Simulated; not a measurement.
# Electron bands of ZnCu

ZnCu in the cubic space group Pm3̄m, with a = 2.945 Å. The plot shows bands calculated with the RPBE functional (a plane-wave cutoff of 420 eV and 14 × 14 × 14 k-points). Zero is the Fermi level.

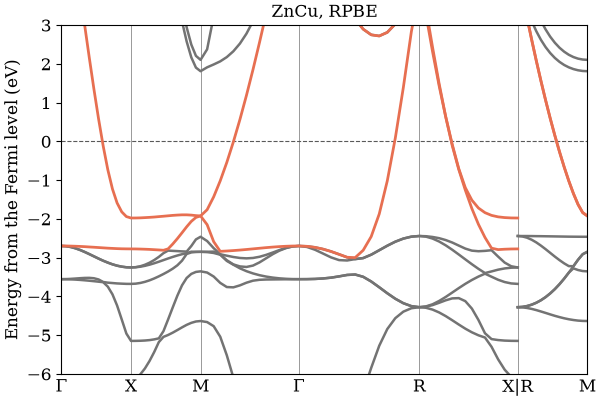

There is no gap: two bands pass through the Fermi level on the path. The lowest of them runs from −3.00 eV between Γ and R (about 47 % of the way from Γ) to 3.94 eV at R. Another, higher up, runs from −1.98 eV at X to 6.21 eV at Γ.

Measured cost: 7 s on 2 threads of Arm Neoverse V1, shared host (SCF, bands and DOS, RPBE, ZnCu, 2 atoms, k-mesh 14×14×14, cutoff 420 eV, dense mesh 22×22×22).
